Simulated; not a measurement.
# What KCdF3 (Pm-3m) distorts into, part 2 of 2

Which phase does KCdF3 (Pm-3m) fall into along its unstable mode, and how much energy does it gain?

DFT PBEsol, scalar-relativistic, plane waves, PAW; PAW set soft_1.

So far, highest frequency on the path or at a solved wavevector (cm⁻¹): step 2 (phonons on a q mesh) 509. Also lowest frequency on the path (cm⁻¹): step 2 -97.6.

## Step 4: The mode frozen in, largest atomic shift 0.45 Å

The atoms are moved along the unstable eigenvector, the largest shift by 0.45 Å, with the cell fixed.

Input file input.yaml:

```yaml
crystal:
  lattice:
    - [-4.3853585298, 0.0, 0.0]
    - [0.0, -4.3853585298, -4.3853585298]
    - [0.0, -4.3853585298, 4.3853585298]
  atoms:
    - { symbol: K, position: [1.0, 0.5, 0.5] }
    - { symbol: K, position: [1.0, 0.0, 0.0] }
    - { symbol: Cd, position: [0.5, 0.0, 0.5] }
    - { symbol: Cd, position: [0.5, 0.5, 0.0] }
    - { symbol: F, position: [0.0, 0.0, 0.5] }
    - { symbol: F, position: [0.0, 0.5, 0.0] }
    - { symbol: F, position: [0.5, 0.3013070935, 0.6986929065] }
    - { symbol: F, position: [0.5, 0.6986929065, 0.3013070935] }
    - { symbol: F, position: [0.5, 0.1986929065, 0.1986929065] }
    - { symbol: F, position: [0.5, 0.8013070935, 0.8013070935] }
kpoints:
  mp_grid: { grid: [6, 4, 4] }
hamiltonian:
  xc: pbesol
  pseudopotentials: { kind: paw, paw: { folder: soft_1 }, xc_functional: pbe }
scf:
  occupations: { method: gaussian, width: 0.02 }
output:
  forces: true
  stress: true
  eigenvalues: true
```

Started as:

```console
> dft run input.yaml --threads 4 --pin off --max-ram 10240MiB --backend cpu --events-out ev --progress --plain --runs-dir out
```

Numbers of over 12 decimals in the logs are rounded to 6 here.

Output:

```text
[...]
Crystal: 10 atoms, lattice volume = 168.673 Å³
Basis set: ecut = 420 eV, 3299 PW (Γ), exchange–correlation on 60×90×90 points (8 copies of the dense FFT grid, shifted against one another)
Bands: 60, of which v1, the nominal top of the filled ones, is band 50 counted from 1 (49 counted from 0)
Symmetry: 16 space group operations
[...]
k-points: 24 of 96
[...]
k-point 0: bands = [... 46 lower, 2.2294, 2.2294, 2.2497, 3.5527, 6.7129, 10.3787, 12.1242, 12.3506, ... 4 higher]
  k-point 1: bands = [... 46 lower, 2.1839, 2.2789, 2.2863, 3.2763, 7.2020, 9.7009, 12.1280, 12.3869, ... 4 higher]
  k-point 2: bands = [... 46 lower, 2.2552, 2.2552, 2.6577, 2.6577, 8.3699, 8.3699, 12.4339, 12.4339, ... 4 higher]
  k-point 23: bands = [... 46 lower, 2.4402, 2.4402, 3.6486, 3.6486, 10.5479, 10.5479, 12.2453, 12.2453, ... 4 higher]
[key lines of the parts left out:]
SCF converged after 10 iterations
Free energy (F): -24210.384489 eV
Fermi energy:    5.203543 eV
P = ⅓ Tr σ = -1.4150 GPa (-14.150 kbar)
```

It took 5.1 s on 4 threads of Arm Neoverse V1, shared host; peak memory 0.61 GiB.

Numbers from this step:

- pressure: -1.415 GPa
- gap on the k-mesh: 3.019 eV
- energy from the undistorted cell: -15.08 meV/atom

The energy, extrapolated to zero smearing, is -15.08 meV/atom against the undistorted cell.

The run ends at a pressure of -1.41 GPa, with forces up to 0.050 eV/Å.

## Step 5: Energy along the mode, all amplitudes (two of the runs are shown above)

An imaginary frequency means negative curvature, so the energy should fall and then rise again as anharmonic terms take over.

Numbers from this step:

```
depth at the lowest point sampled  : 15.08 meV/atom
largest atomic shift at that point : 0.45 Å
```

The energy from the parent by largest atomic shift:

```
largest atomic shift (Å)  energy from the parent (meV/atom)
                   0.000                                  0
                   0.040                             -0.208
                   0.080                             -0.822
                   0.140                              -2.44
                   0.220                              -5.63
                   0.320                              -10.4
                   0.450                              -15.1
                   0.600                              -12.7
```

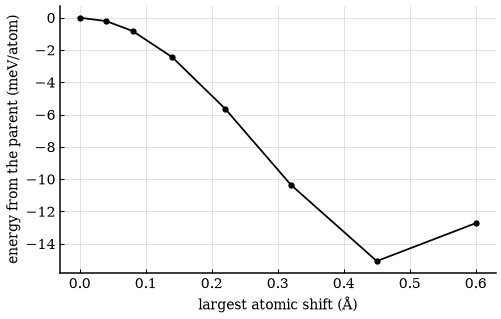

Energy from the parent, plotted against largest atomic shift.

Displacement at unit largest shift by atom:

```csv
atom,x (Å),y (Å),z (Å),size
K1,0.00,0.00,0.00,0.00
K2,0.00,0.00,0.00,0.00
Cd3,0.00,0.00,0.00,0.00
Cd4,0.00,0.00,0.00,0.00
F5,0.00,0.00,0.00,0.00
F6,0.00,0.00,0.00,0.00
F7,0.00,0.00,-1.00,1.00
F8,0.00,0.00,1.00,1.00
F9,0.00,1.00,0.00,1.00
F10,0.00,-1.00,0.00,1.00
```

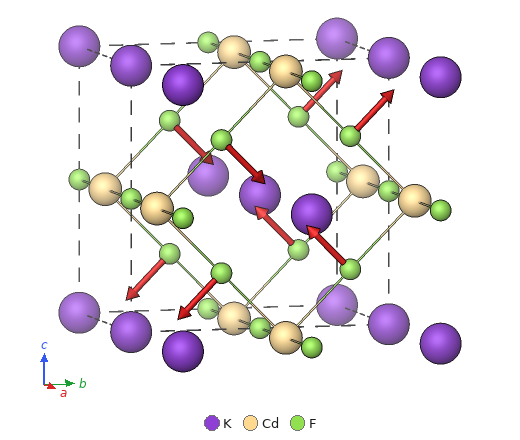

Displacement at unit largest shift as arrows, the longest 1 Å. 2×1×1 cells are drawn. Some periodic images of atoms are drawn too.

The lowest of the steps tried is at 0.45 Å, 15.1 meV/atom below the parent; the bottom of the well need not coincide with a step.

## Step 6: Relaxation from the frozen mode

Starting from the lowest point found, all atoms and the cell are let go, so that strain and other modes of the same symmetry can join in.

input.yaml: that of step 4 with these lines changed.

```diff
@@ -22,3 +22,3 @@
 scf:
-  occupations: { method: gaussian, width: 0.02 }
+  occupations: { method: fixed }
 output:
@@ -27 +27,10 @@
   eigenvalues: true
+  write_density: true
+  write_potential: true
+  elf: true
+  volumetric_format: npy
+relax:
+  adjacent_minimum: "off"
+  f_tol: 0.002
+  max_steps: 120
+  cell: { stress_tol: 0.03 }
```

Output:

```text
[...]
Crystal: 10 atoms, lattice volume = 168.673 Å³
Basis set: ecut = 420 eV, 3299 PW (Γ), exchange–correlation on 60×90×90 points (8 copies of the dense FFT grid, shifted against one another)
Bands: 60, of which v1, the nominal top of the filled ones, is band 50 counted from 1 (49 counted from 0)
Symmetry: 16 space group operations
[...]
k-points: 24 of 96
[...]
SCF iter   1: F=—  HF=-24229.023747 eV  |F-HF|=—  |Δ(HF+E_count)|=         —  Δρ=2.10e-1  dr2=6.26e1  ethr=3.10e-3  ⟨swp⟩=4.9  Hψ=4736  notcnv=0  defer=175
[...]
SCF iter  10: F=-24210.384489 eV  HF=-24210.384489 eV  |F-HF|=3.22e-8  |Δ(HF+E_count)|=   1.27e-6  Δρ=3.42e-6  dr2=2.01e-8  ethr=1.00e-10  ⟨swp⟩=18.0  Hψ=11318  notcnv=0
SCF 1 converged in 10 iterations: F = -24210.384489 eV  dr2 = 2.01e-8
[...]
relax step   1: F+E_penalty+E_count = -24210.38448929 eV  Δ(F+E_penalty+E_count) = +0.000e0 eV  max|allowed force component| = 4.958e-2 eV/Å  Δτ_max = 0.0000 Å  P = -1.415 GPa  Ω = 168.673 Å³  (10 SCF iters, dr2 threshold 1.00e-7 eV, accepted)
Crystal: 10 atoms, lattice volume = 163.815 Å³
Basis set: ecut = 420 eV, 3211 PW (Γ), exchange–correlation on 60×90×90 points (8 copies of the dense FFT grid, shifted against one another)
[...]
iter 1 solved again at ethr=6.83e-5 eV; its pass at ethr=3.10e-3 eV (dr2=6.83e-2 eV) is discarded
[...]
SCF iter   7: F=-24210.436441 eV  HF=-24210.436441 eV  |F-HF|=7.93e-8  |Δ(HF+E_count)|=   1.35e-6  Δρ=2.39e-5  dr2=6.70e-7  ethr=1.00e-9  ⟨swp⟩=15.3  Hψ=11246  notcnv=0
SCF 2 converged in 7 iterations: F = -24210.436441 eV  dr2 = 6.70e-7
[...]
relax step   2: F+E_penalty+E_count = -24210.43644127 eV  Δ(F+E_penalty+E_count) = -5.195e-2 eV  max|allowed force component| = 5.547e-2 eV/Å  Δτ_max = 0.0543 Å  P = +0.057 GPa  Ω = 163.815 Å³  energy of the carried Pulay correction = +8.397e-3 eV  (7 SCF iters, dr2 threshold 1.00e-6 eV, accepted)
Crystal: 10 atoms, lattice volume = 162.085 Å³
Basis set: ecut = 420 eV, 3195 PW (Γ), exchange–correlation on 60×90×90 points (8 copies of the dense FFT grid, shifted against one another)
[...]
SCF iter   7: F=-24210.453624 eV  HF=-24210.453624 eV  |F-HF|=2.73e-8  |Δ(HF+E_count)|=   1.42e-6  Δρ=5.65e-6  dr2=7.25e-8  ethr=1.00e-9  ⟨swp⟩=15.2  Hψ=10938  notcnv=0
SCF 3 converged in 7 iterations: F = -24210.453624 eV  dr2 = 7.25e-8
relax step   3: F+E_penalty+E_count = -24210.45362377 eV  Δ(F+E_penalty+E_count) = -1.718e-2 eV  max|allowed force component| = 1.597e-3 eV/Å  Δτ_max = 0.0714 Å  P = +0.204 GPa  Ω = 162.085 Å³  energy of the carried Pulay correction = +1.145e-2 eV  (7 SCF iters, dr2 threshold 1.00e-6 eV, accepted)
[...]
relax step   4: F+E_penalty+E_count = -24210.45384531 eV  Δ(F+E_penalty+E_count) = -2.215e-4 eV  max|allowed force component| = 4.156e-3 eV/Å  Δτ_max = 0.0031 Å  P = +0.017 GPa  Ω = 162.433 Å³  energy of the carried Pulay correction = +1.083e-2 eV  (5 SCF iters, dr2 threshold 5.83e-7 eV, accepted)
[...]
relax step   5: F+E_penalty+E_count = -24210.45396748 eV  Δ(F+E_penalty+E_count) = -1.222e-4 eV  max|allowed force component| = 2.931e-3 eV/Å  Δτ_max = 0.0019 Å  P = +0.037 GPa  Ω = 162.391 Å³  energy of the carried Pulay correction = +1.091e-2 eV  (6 SCF iters, dr2 threshold 2.69e-8 eV, accepted)
[...]
relax step   6: F+E_penalty+E_count = -24210.45383727 eV  Δ(F+E_penalty+E_count) = +1.302e-4 eV  max|allowed force component| = 6.004e-5 eV/Å  Δτ_max = 0.0005 Å  P = +0.000 GPa  Ω = 162.477 Å³  energy of the carried Pulay correction = +1.075e-2 eV  (6 SCF iters, dr2 threshold 6.88e-9 eV, accepted)
[...]
relax step   7: F+E_penalty+E_count = -24210.44654069 eV  Δ(F+E_penalty+E_count) = +7.297e-3 eV  max|allowed force component| = 1.361e-4 eV/Å  Δτ_max = 0.0000 Å  P = -0.103 GPa  Ω = 162.477 Å³  stress off target by 1.42e-1 GPa  SCF on the basis re-selected at this cell (its energy is not comparable with the rows above)  (7 SCF iters)
[...]
relax step   8: F+E_penalty+E_count = -24210.44738586 eV  Δ(F+E_penalty+E_count) = -8.452e-4 eV  max|allowed force component| = 6.822e-4 eV/Å  Δτ_max = 0.0053 Å  P = +0.003 GPa  Ω = 162.108 Å³  energy of the carried Pulay correction = +6.526e-4 eV  (6 SCF iters, dr2 threshold 5.05e-8 eV, accepted)
[...]
SCF iter   7: F=-24210.446732 eV  HF=-24210.446732 eV  |F-HF|=7.28e-12  |Δ(HF+E_count)|=    0.00e0  Δρ=4.74e-8  dr2=1.93e-12  ethr=1.00e-12  ⟨swp⟩=14.5  Hψ=8516  notcnv=0
SCF 9 converged in 7 iterations: F = -24210.446732 eV  dr2 = 1.93e-12
relax step   9: F+E_penalty+E_count = -24210.44673185 eV  Δ(F+E_penalty+E_count) = +6.540e-4 eV  max|allowed force component| = 7.132e-4 eV/Å  Δτ_max = 0.0000 Å  P = -0.003 GPa  Ω = 162.108 Å³  stress off target by 4.34e-3 GPa  SCF on the basis re-selected at this cell (its energy is not comparable with the rows above)  (7 SCF iters)
[...]
SCF converged after 7 iterations
Free energy (F): -24210.446732 eV
[...]
Internal energy: -24210.446732 eV  (E = F + TS)
E sigma→0 (E₀):  -24210.446732 eV
Fermi energy:    4.040135 eV
[...]
--- Forces (eV/Å), atoms counted from 1 ---
  atom   1  K     -0.00000000     0.00000000     0.00000000
  atom   2  K     -0.00000000     0.00000000     0.00000000
  atom   3  Cd     0.00000000     0.00000000     0.00000000
  atom   4  Cd    -0.00000000     0.00000000    -0.00000000
  atom   5  F     -0.00000000     0.00000000     0.00000000
  atom   6  F      0.00000000     0.00000000     0.00000000
  atom   7  F     -0.00000000     0.00000000     0.00071324
  atom   8  F      0.00000000    -0.00000000    -0.00071324
  atom   9  F     -0.00000000    -0.00071324    -0.00000000
  atom  10  F     -0.00000000     0.00071324     0.00000000
  max |Σ_I F_I| component: 1.49e-19 eV/Å
--- Stress (GPa, compression-positive) ---
        0.000873       0.000000       0.000000
        0.000000      -0.004344      -0.000000
        0.000000      -0.000000      -0.004344
  P = ⅓ Tr σ = -0.0026 GPa (-0.026 kbar)
--- Band table (eV; the first three rows and the last of 24) ---
  k-point 0: bands = [... 46 lower, 2.4846, 2.6329, 2.6329, 4.0039, 7.1960, 10.9103, 12.5266, 12.9058, ... 6 higher]
  k-point 1: bands = [... 46 lower, 2.5202, 2.6048, 2.6662, 3.7258, 7.7049, 10.2500, 12.6572, 12.9817, ... 6 higher]
  k-point 2: bands = [... 46 lower, 2.6489, 2.6489, 3.0697, 3.0697, 8.9074, 8.9074, 13.0373, 13.0373, ... 6 higher]
  k-point 23: bands = [... 46 lower, 2.9764, 2.9764, 4.0110, 4.0110, 11.0233, 11.0233, 12.6403, 12.6403, ... 6 higher]
--- Relaxed structure (7 steps of the walk, 7 accepted, 2 SCFs on fresh bases) ---
  F+E_penalty+E_count = -24210.44673185 eV   max|allowed force component| = 7.132e-4 eV/Å   (the final SCF, on the basis selected at the relaxed cell)
  cell:  # Å, volume = 162.1077 Å³
    - [-4.432442, 0, 0]
    - [0, -4.276271, -4.276271]
    - [0, -4.276271, 4.276271]
  atoms:
    - { symbol: K, position: [1.0, 0.5, 0.5] }
    - { symbol: K, position: [1.0, 0, 0] }
    - { symbol: Cd, position: [0.5, 0.0, 0.5] }
    - { symbol: Cd, position: [0.5, 0.5, 0.0] }
    - { symbol: F, position: [0, 0.0, 0.5] }
    - { symbol: F, position: [0, 0.5, 0.0] }
    - { symbol: F, position: [0.5, 0.316452, 0.683548] }
    - { symbol: F, position: [0.5, 0.683548, 0.316452] }
    - { symbol: F, position: [0.5, 0.183548, 0.183548] }
    - { symbol: F, position: [0.5, 0.816452, 0.816452] }
```

Run time: 40 s. Hardware: 4 threads; peak memory 0.64 GiB.

Relaxation path:

```
step  energy less that of the first step (eV)  largest force component (eV/Å)  pressure (GPa)  volume (Å³)
   1                                   0.0000                          0.0496           -1.41       168.67
   2                                  -0.0520                          0.0555            0.06       163.82
   3                                  -0.0691                          0.0016            0.20       162.08
   4                                  -0.0694                          0.0042            0.02       162.43
   5                                  -0.0695                          0.0029            0.04       162.39
   6                                  -0.0693                          0.0001            0.00       162.48
  7*                                  -0.0621                          0.0001           -0.10       162.48
   8                                  -0.0629                          0.0007            0.00       162.11
  9*                                  -0.0622                          0.0007            0.00       162.11
```

Relaxation steps marked * repeat the geometry before them on a plane-wave basis chosen anew for their cell, so energy and pressure can jump there.

The run keeps the 16 symmetry operations that it works with, so distortions that break them were not tested.

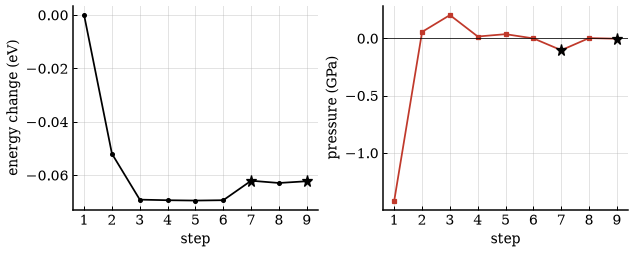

Energy and pressure along the relaxation. Stars mark steps on a basis chosen anew.

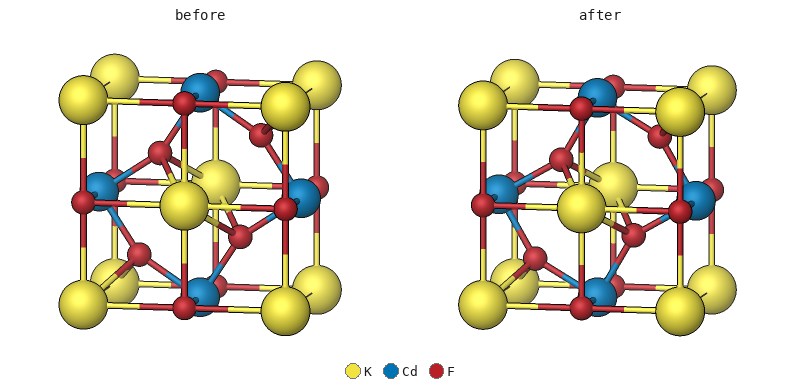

The structure before and after the relaxation, drawn at the same scale.

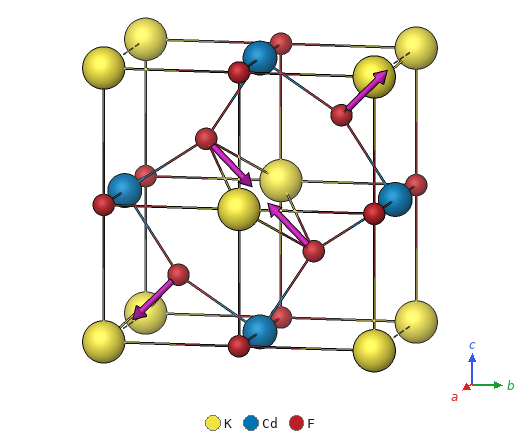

Displacements in the relaxation, exaggerated, measured against the changing cell; the longest in the cell stands for 0.13 Å. Some periodic images of atoms are drawn too.

| cell as run | before | after | change |
| --- | --- | --- | --- |
| a (Å) | 4.385 | 4.432 | +1.1 % |
| b (Å) | 6.202 | 6.048 | -2.5 % |
| c (Å) | 6.202 | 6.048 | -2.5 % |
| volume (Å³/atom) | 16.87 | 16.21 | -3.9 % |

The atoms that moved most (Å, as changes of fractional coordinates times the final cell):

```csv
atom,dx,dy,dz,length
F9,0.000,0.130,0.000,0.130
F8,0.000,0.000,0.130,0.130
F10,0.000,-0.130,0.000,0.130
F7,0.000,0.000,-0.130,0.130
```

This step gave:

| Quantity | Value |
| --- | --- |
| pressure | -0.002605 GPa |
| gap on the k-mesh | 3.156 eV |
| volume per atom | 16.21 Å³ |

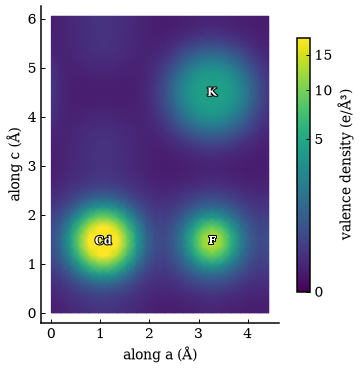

Valence density in the ac plane at fractional y = 0.000, with atoms of K and Cd and F within 0.2 Å of it. It is the smooth field of the valence electrons, not physical close to the nuclei. The map starts off the cell's origin, so that atoms lie inside it. The colour scale is stretched toward low values.

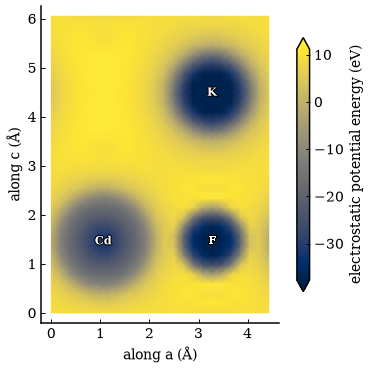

Electrostatic potential energy in the ac plane at fractional y = 0.000, with atoms of K and Cd and F within 0.2 Å of it. With pseudopotentials it is smooth inside the atoms' cores, unlike the true potential. The map starts off the cell's origin, so that atoms lie inside it.

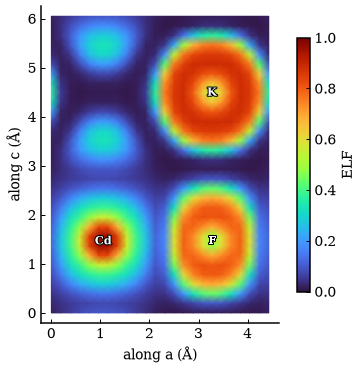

ELF in the ac plane at fractional y = 0.000, with atoms of K and Cd and F within 0.2 Å of it. It is the smooth field of the valence electrons, not physical close to the nuclei. The map starts off the cell's origin, so that atoms lie inside it.

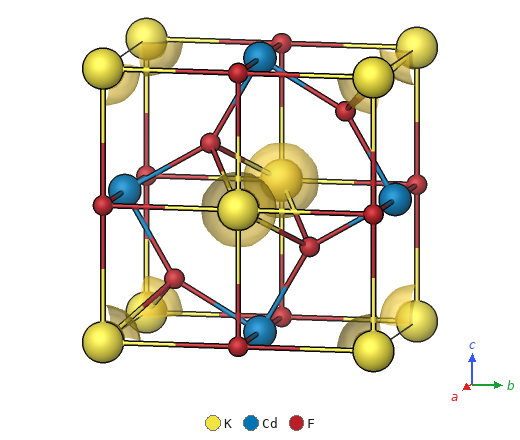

Surface of ELF = 0.85.

The distorted start has space group P4/mbm; the relaxation ends in P4/mbm.

## Step 7: The new phase in its own primitive cell

The relaxed structure is symmetrised, reduced to its primitive cell and relaxed tightly, as its phonons need.

Input file input.yaml:

```yaml
crystal:
  lattice:
    - [6.047560607, 0.0, 0.0]
    - [0.0, 6.047560607, 0.0]
    - [0.0, 0.0, 4.4324423207]
  atoms:
    - { symbol: K, position: [0.5, 0.0, 0.0] }
    - { symbol: K, position: [0.0, 0.5, 0.0] }
    - { symbol: Cd, position: [0.0, 0.0, 0.5] }
    - { symbol: Cd, position: [0.5, 0.5, 0.5] }
    - { symbol: F, position: [0.0, 0.0, 0.0] }
    - { symbol: F, position: [0.5, 0.5, 0.0] }
    - { symbol: F, position: [0.316452481, 0.183547519, 0.5] }
    - { symbol: F, position: [0.683547519, 0.816452481, 0.5] }
    - { symbol: F, position: [0.183547519, 0.683547519, 0.5] }
    - { symbol: F, position: [0.816452481, 0.316452481, 0.5] }
kpoints:
  mp_grid: { grid: [4, 4, 6] }
hamiltonian:
  xc: pbesol
  pseudopotentials: { kind: paw, paw: { folder: soft_1 }, xc_functional: pbe }
scf:
  occupations: { method: fixed }
output:
  forces: true
  stress: true
  eigenvalues: true
relax:
  adjacent_minimum: "off"
  f_tol: 0.001
  max_steps: 60
  cell: { stress_tol: 0.01 }
```

Output:

```text
[...]
Crystal: 10 atoms, lattice volume = 162.108 Å³
Basis set: ecut = 420 eV, 3195 PW (Γ), exchange–correlation on 90×90×60 points (8 copies of the dense FFT grid, shifted against one another)
Bands: 60, of which v1, the nominal top of the filled ones, is band 50 counted from 1 (49 counted from 0)
Symmetry: 16 space group operations
[...]
k-points: 24 of 96
[...]
- { symbol: K, position: [0.0, 0.5, 0.0] }
    - { symbol: Cd, position: [0.0, 0.0, 0.5] }
    - { symbol: Cd, position: [0.5, 0.5, 0.5] }
    - { symbol: F, position: [0.0, 0.0, 0.0] }
    - { symbol: F, position: [0.5, 0.5, 0.0] }
    - { symbol: F, position: [0.316452481, 0.183548, 0.5] }
    - { symbol: F, position: [0.683547519, 0.816452481, 0.5] }
    - { symbol: F, position: [0.183548, 0.683547519, 0.5] }
    - { symbol: F, position: [0.816452481, 0.316452481, 0.5] }
[key lines of the parts left out:]
SCF converged after 10 iterations
Free energy (F): -24210.446732 eV
Fermi energy:    4.040134 eV
P = ⅓ Tr σ = -0.0026 GPa (-0.026 kbar)
```

Wall time 11 s (4 threads); peak memory 0.62 GiB.

Little changed from the start: no atom moved by 0.005 Å and no cell edge by 0.1 %.

This step gave:

| Item | Value |
| --- | --- |
| pressure | -0.002603 GPa |
| direct gap on mesh | 3.192 eV |

The largest force component left is 0.50 meV/Å and the pressure is -0.003 GPa, within the tolerances set. The cell now holds 16.21 Å³/atom.

## Step 8: The phases reached

The phases reached along the modes that were followed are set side by side.

Energies are those of the first relaxation, on the mesh of the frozen mode; space group, volume and gap are those of the last relaxation. Phases, by row:

| mode frozen in | space group | energy from parent (meV/atom) | volume (Å³/atom) | gap on mesh (eV) | lowest zone-centre optical mode (cm⁻¹) | largest shift (Å) |
| --- | --- | --- | --- | --- | --- | --- |
| parent | Pm-3m | 0 | 16.87 | 2.96 | – | – |
| q = (-0.5, -0.5, -0.5), 98i cm⁻¹ | I4/mcm | -21.97 | 16.2 | 3.158 | -52 | 0.571 |
| q = (-0.5, -0.5, -0.5), 98i cm⁻¹ | R-3c | -21.99 | 16.27 | 3.201 | – | 0.461 |
| q = (-0.5, -0.5, -0.5), 98i cm⁻¹ | Imma | -24.1 | 16.23 | 3.21 | – | 0.56 |
| q = (0, -0.5, -0.5), 97i cm⁻¹ | P4/mbm | -21.3 | 16.21 | 3.156 | – | 0.568 |

## Step 9: Outcome

| Property | Result |
| --- | --- |
| unstable mode of the parent | q = (0, -0.5, -0.5), 97i cm⁻¹ |
| depth at the lowest point sampled | 15.1 meV/atom |
| largest atomic shift at that point | 0.45 Å |
| space group reached (within 0.01 Å) | P4/mbm |
| energy gained over the parent (first relaxation, on the mesh of the frozen mode) | 21.3 meV/atom |
| volume per atom, phase reached | 16.2 Å³ |
| gap on the k-mesh, phase reached | 3.16 eV |

**Reading.** Along this mode the structure falls into P4/mbm, 21.3 meV/atom below the parent. At the parent's cell the well is 15.08 meV/atom deep on the steps tried, with its lowest point at a shift of 0.45 Å. Relaxing atoms and cell changes the gain by +6.22 meV/atom against the lowest step (energies at zero smearing). The modes of the phase reached were not computed on this path. Of the 4 patterns followed to their end from this parent, this one ends 2.80 meV/atom above the lowest, Imma. Another end point lies within 1 meV/atom; how such a difference moves with mesh and cutoff was not tested. Each path keeps the symmetry of its pattern, so a lower phase may lie along a pattern not tried. The PAW files were made for PBE and serve the other functionals too.

[Logs are printed without paths, hosts, clocks, repeated set-up lines and the standing remarks that a program may print on its own settings, such as how far it seeks lower states.]

[Hosts, paths, dates, database ids (printed as entryN), source tags and the programs' standing remarks are cut or masked in the printed files.]
